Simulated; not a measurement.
# CH₄BNOSi: a spread of methods and bases, part 2 of 2

Gaussian basis; the settings change from run to run. Earlier steps stand in the parts before.

## 7. RPBE/def2-mTZVP

Set apart from the defaults: charge -1, multiplicity 2, D3(BJ) dispersion, relativity set to scalar.

File in.yaml:

```yaml
crystal:
  periodic: [false, false, false]
  atoms:
    - {symbol: N, position_ang: [2.379997, 1.379934, -0.798936]}
    - {symbol: C, position_ang: [1.412219, 0.643191, -0.552984]}
    - {symbol: O, position_ang: [1.192096, -0.682003, -1.035796]}
    - {symbol: B, position_ang: [0.220272, -0.191228, -0.216193]}
    - {symbol: Si, position_ang: [-1.525843, -0.774862, 0.573989]}
    - {symbol: H, position_ang: [2.277108, 2.272233, -0.321759]}
    - {symbol: H, position_ang: [-2.579297, 0.176293, 0.133343]}
    - {symbol: H, position_ang: [-1.876841, -2.152381, 0.146622]}
    - {symbol: H, position_ang: [-1.411212, -0.717476, 2.054614]}
basis:
  gaussian: {orbitals: def2-mTZVP}
total_charge: -1
magnetization: {spin_polarized: true, initial_magnetization: 1}
hamiltonian: {xc: {name: RPBE}, dispersion: d3bj, pseudopotentials: {relativity: scalar}}
output: {forces: true}
```

The run is started by

```
$ dft run in.yaml --threads 2 --pin off --events-out ev --progress --plain --max-ram 4352MiB
```

The program printed, shortened:

```text
Functional definition: RPBE
  name "RPBE"
  cite "Hammer, Hansen & Nørskov, Phys. Rev. B 59, 7413 (1999) doi:10.1103/PhysRevB.59.7413"
  cite "Perdew, Burke & Ernzerhof, Phys. Rev. Lett. 77, 3865 (1996) doi:10.1103/PhysRevLett.77.3865"
[...]
1038 factors; their error is unknown
[...]
mean field -13210.71396554 eV, -485.4847836902 hartree, gradient 6.2e-5 eV, S^2 0.753243; 3 other end points of the search recorded, 0 dependent functions left out
[...]
reference -13210.71401252 eV, -485.4847854165 hartree; 23, 22 occupied and 92, 93 virtual orbitals, 1038 factors
Total energy: -13211.67989047 eV, -485.5202807766 hartree
Relativity: scalar
Atom 0 at     2.379997     1.379934    -0.798936 Å, force     2.647926     1.164934    -1.069663 eV/Å
Atom 1 at     1.412219     0.643191    -0.552984 Å, force    -2.931545    -1.231631     1.209300 eV/Å
Atom 2 at     1.192096    -0.682003    -1.035796 Å, force     2.993127    -1.999503    -2.750388 eV/Å
Atom 3 at     0.220272    -0.191228    -0.216193 Å, force    -2.865434     1.189665     2.297145 eV/Å
Atom 4 at    -1.525843    -0.774862     0.573989 Å, force     2.144714     0.785142    -0.938475 eV/Å
Atom 5 at     2.277108     2.272233    -0.321759 Å, force    -0.157271     0.438878     0.300833 eV/Å
Atom 6 at    -2.579297     0.176293     0.133343 Å, force    -0.885224     0.140620     0.264878 eV/Å
Atom 7 at    -1.876841    -2.152381     0.146622 Å, force    -0.321104    -0.430234    -0.005037 eV/Å
Atom 8 at    -1.411212    -0.717476     2.054614 Å, force    -0.625188    -0.057871     0.691408 eV/Å
Dipole moment:    -0.349405     0.102116     0.259754 e Å
```

Run time: 2.4 s. Hardware: 2 threads of Intel Xeon 6975P-C, shared host; peak memory 0.4 GiB.

Largest force 4.530 eV/Å, ⟨S²⟩ 0.753.

## 8. r2SCAN/STO-3G

Changes to in.yaml since step 7:

```diff
@@ -13,6 +13,3 @@
 basis:
-  gaussian: {orbitals: def2-mTZVP}
-total_charge: -1
-magnetization: {spin_polarized: true, initial_magnetization: 1}
-hamiltonian: {xc: {name: RPBE}, dispersion: d3bj, pseudopotentials: {relativity: scalar}}
-output: {forces: true}
+  gaussian: {orbitals: STO-3G}
+hamiltonian: {xc: {name: r2SCAN}}
```

Launched as before.

The program printed:

```text
Functional definition: r2SCAN
  name "r2SCAN"
  cite "Furness, Kaplan, Ning, Perdew & Sun, J. Phys. Chem. Lett. 11, 8208 (2020) doi:10.1021/acs.jpclett.0c02405"
  cite "Furness, Kaplan, Ning, Perdew & Sun, J. Phys. Chem. Lett. 11, 9248 (2020) doi:10.1021/acs.jpclett.0c03077"
  parent r2scan
  parameter k0 = 0.174
  parameter k1 = 0.065
  parameter a1 = 4.9479
  exchange = r2scan_x(k0 = k0, k1 = k1, a1 = a1)
  correlation = r2scan_c
428 factors; integrals over basis functions are off by at most 6.1e-5 eV
mean field evaluation 1: about -13026.0157 eV, gradient 2.8e1 eV
mean field evaluation 2: about -13014.6348 eV, gradient 7.0e1 eV
mean field evaluation 4: about -13028.3584 eV, gradient 7.1e0 eV
mean field evaluation 8: about -13028.3976 eV, gradient 1.0e-1 eV
mean field -13028.39768370 eV, -478.7847839108 hartree, gradient 6.1e-5 eV, S^2 0.000000; 0 other end points of the search recorded, 0 dependent functions left out
reference -13028.39768967 eV, -478.7847841302 hartree; 22, 22 occupied and 11, 11 virtual orbitals, 428 factors
Total energy: -13028.39768967 eV, -478.7847841302 hartree
```

It took 0.6 s on 2 threads of Intel Xeon 6975P-C, shared host; peak memory 0.4 GiB.

## 9. PBE-QIDH/ANO-RCC-VTZP

Set apart from the defaults: charge -1, multiplicity 2, atoms shaken by 0.08 Å, the search for lower states set to light.

File in.yaml:

```yaml
crystal:
  periodic: [false, false, false]
  atoms:
    - {symbol: N, position_ang: [2.440009, 1.285051, -0.870574]}
    - {symbol: C, position_ang: [1.532447, 0.734889, -0.705524]}
    - {symbol: O, position_ang: [1.187619, -0.751000, -1.080772]}
    - {symbol: B, position_ang: [0.370364, -0.232353, -0.252740]}
    - {symbol: Si, position_ang: [-1.500272, -0.739721, 0.563202]}
    - {symbol: H, position_ang: [2.168258, 2.323016, -0.328036]}
    - {symbol: H, position_ang: [-2.452441, 0.202235, 0.041927]}
    - {symbol: H, position_ang: [-1.798984, -1.957742, 0.100035]}
    - {symbol: H, position_ang: [-1.327305, -0.714329, 2.158931]}
basis:
  gaussian: {orbitals: ANO-RCC-VTZP}
total_charge: -1
magnetization: {spin_polarized: true, initial_magnetization: 1}
hamiltonian: {xc: {name: PBE-QIDH}}
scf: {lower_state_search: light}
output: {forces: true}
```

The command is unchanged.

The program printed, shortened:

```text
Functional definition: PBE-QIDH
  name "PBE-QIDH"
  cite "Brémond, Sancho-García, Pérez-Jiménez & Adamo, J. Chem. Phys. 141, 031101 (2014) doi:10.1063/1.4890314"
  cite "Perdew, Burke & Ernzerhof, Phys. Rev. Lett. 77, 3865 (1996) doi:10.1103/PhysRevLett.77.3865"
[...]
1240 factors; integrals over basis functions are off by at most 1.1e-3 eV
[...]
mean field -13189.16493997 eV, -484.6928716068 hartree, gradient 8.5e-6 eV, S^2 0.751329; 6 other end points of the search recorded, 0 dependent functions left out
9 core orbitals not correlated: weight in the atoms' cores, before any rotation towards them, 1.000 or more for the frozen orbitals, at most 0.000 for the correlated occupied ones
reference -13189.16495732 eV, -484.6928722444 hartree; 14, 13 occupied and 187, 188 virtual orbitals, 1240 factors
second order -25.20845249 eV of doubles, -0.00000000 eV of singles
[...]
Total energy: -13197.56777482 eV, -485.0016700918 hartree
Relativity: scalar
Atom 0 at     2.440009     1.285051    -0.870574 Å, force    15.381069    12.682308    -2.189837 eV/Å
Atom 1 at     1.532447     0.734889    -0.705524 Å, force   -18.172330   -10.847084     5.038210 eV/Å
Atom 2 at     1.187619    -0.751000    -1.080772 Å, force     2.052506    -3.200796    -2.537460 eV/Å
Atom 3 at     0.370364    -0.232353    -0.252740 Å, force    -1.375578     2.910740     1.075636 eV/Å
Atom 4 at    -1.500272    -0.739721     0.563202 Å, force     3.090159     3.065464     2.510570 eV/Å
Atom 5 at     2.168258     2.323016    -0.328036 Å, force     1.243610    -1.738019    -1.147161 eV/Å
Atom 6 at    -2.452441     0.202235     0.041927 Å, force    -0.715817     0.638112    -0.030184 eV/Å
Atom 7 at    -1.798984    -1.957742     0.100035 Å, force    -1.002249    -3.479397    -1.032990 eV/Å
Atom 8 at    -1.327305    -0.714329     2.158931 Å, force    -0.501371    -0.031328    -1.686785 eV/Å
Dipole moment:    -0.950304    -1.556887    -0.100417 e Å
```

Run time: 45 s. Hardware: 2 threads of Intel Xeon 6975P-C, shared host; peak memory 1.2 GiB.

Largest force 21.755 eV/Å, ⟨S²⟩ 0.751.

## 10. r2SCAN50/def2-TZVPP

This run has charge +1, multiplicity 2.

File in.yaml:

```yaml
crystal:
  periodic: [false, false, false]
  atoms:
    - {symbol: N, position_ang: [2.379997, 1.379934, -0.798936]}
    - {symbol: C, position_ang: [1.412219, 0.643191, -0.552984]}
    - {symbol: O, position_ang: [1.192096, -0.682003, -1.035796]}
    - {symbol: B, position_ang: [0.220272, -0.191228, -0.216193]}
    - {symbol: Si, position_ang: [-1.525843, -0.774862, 0.573989]}
    - {symbol: H, position_ang: [2.277108, 2.272233, -0.321759]}
    - {symbol: H, position_ang: [-2.579297, 0.176293, 0.133343]}
    - {symbol: H, position_ang: [-1.876841, -2.152381, 0.146622]}
    - {symbol: H, position_ang: [-1.411212, -0.717476, 2.054614]}
basis:
  gaussian: {orbitals: def2-TZVPP}
total_charge: 1
magnetization: {spin_polarized: true, initial_magnetization: 1}
hamiltonian: {xc: {name: r2SCAN50}}
output: {forces: true}
```

The command is unchanged.

The program printed, shortened:

```text
Functional definition: r2SCAN50
  name "r2SCAN50"
  cite "Bursch, Neugebauer, Ehlert & Grimme, J. Chem. Phys. 156, 134105 (2022) doi:10.1063/5.0086040"
  cite "Furness, Kaplan, Ning, Perdew & Sun, J. Phys. Chem. Lett. 11, 8208 (2020) doi:10.1021/acs.jpclett.0c02405"
  cite "Furness, Kaplan, Ning, Perdew & Sun, J. Phys. Chem. Lett. 11, 9248 (2020) doi:10.1021/acs.jpclett.0c03077"
  parent r2scan
[...]
1322 factors; their error is unknown
[...]
mean field -13178.87298483 eV, -484.3146492314 hartree, gradient 2.9e-5 eV, S^2 0.781655; 2 other end points of the search recorded, 0 dependent functions left out
[...]
reference -13178.87299355 eV, -484.3146495522 hartree; 22, 21 occupied and 200, 201 virtual orbitals, 1322 factors
Total energy: -13178.87299355 eV, -484.3146495522 hartree
Atom 0 at     2.379997     1.379934    -0.798936 Å, force    -4.139398    -0.784674     2.154750 eV/Å
Atom 1 at     1.412219     0.643191    -0.552984 Å, force     4.902218    -0.158828    -3.056407 eV/Å
Atom 2 at     1.192096    -0.682003    -1.035796 Å, force    -1.111235     2.670935     1.918044 eV/Å
Atom 3 at     0.220272    -0.191228    -0.216193 Å, force    -0.722749    -2.572141    -0.756731 eV/Å
Atom 4 at    -1.525843    -0.774862     0.573989 Å, force    -1.494348    -0.059530     0.881850 eV/Å
Atom 5 at     2.277108     2.272233    -0.321759 Å, force     1.377124     0.597645    -0.560992 eV/Å
Atom 6 at    -2.579297     0.176293     0.133343 Å, force     0.446253    -0.062327    -0.060825 eV/Å
Atom 7 at    -1.876841    -2.152381     0.146622 Å, force     0.479596     0.290687    -0.156507 eV/Å
Atom 8 at    -1.411212    -0.717476     2.054614 Å, force     0.262540     0.078235    -0.363182 eV/Å
Dipole moment:     0.266906     0.593758     0.113685 e Å
```

Run time: 17 s. Hardware: 2 threads of Intel Xeon 6975P-C, shared host; peak memory 0.98 GiB.

Largest force 5.779 eV/Å, ⟨S²⟩ 0.782.

## 11. All runs side by side

```csv
level,charge,multiplicity,geometry,functions,energy (eV),time
B3LYP5/def2-TZVPP,0,1,shaken,222,-13185.287,1.9 s
PBE-QIDH/cc-pVTZ-DK,0,1,relaxed,210,-13200.476,8.5 s
B2GP-PLYP/def2-TZVPD,0,1,scaled,230,-13175.122,13 s
BHLYP/def2-TZVPD,-1,2,"shaken, point charge",230,-13188.063,5.5 s
rPW86-PBE/6-31G,0,1,shaken,57,-13202.350,1.1 s
RPBE/def2-mTZVP,-1,2,relaxed,115,-13211.680,2.4 s
r2SCAN/STO-3G,0,1,relaxed,33,-13028.398,0.6 s
PBE-QIDH/ANO-RCC-VTZP,-1,2,shaken,210,-13197.568,45 s
r2SCAN50/def2-TZVPP,1,2,relaxed,222,-13178.873,17 s
```

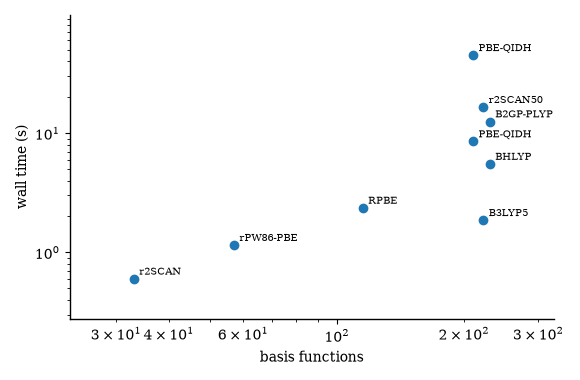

Wall time against the number of basis functions (shared host).

## 12. Summary of results

What follows sums up all 2 parts.

| quantity | value |
| --- | --- |
| runs | 9 |
| quickest | r2SCAN/STO-3G, 0.6 s |
| slowest | PBE-QIDH/ANO-RCC-VTZP, 45 s |
| spread of total energies, same state and geometry | 172.1 eV |

What this shows: Run time spans a factor of 75, from r2SCAN/STO-3G to PBE-QIDH/ANO-RCC-VTZP. The jobs differ in tasks and options as well as level. Total energies at one charge and spin differ by 172 eV between levels, so only differences within one level mean anything. Some of these runs are scalar-relativistic and others not, which shifts the totals of all-electron atoms past neon by eV; core potentials, where a basis has them, take the core out of the total altogether. At the PBE0-D4/def2-TZVP geometry and in the same state, runs without warnings or point charges leave forces up to 0.27 eV/Å (PBE-QIDH/cc-pVTZ-DK), against 7.2 eV/Å where the atoms were moved.
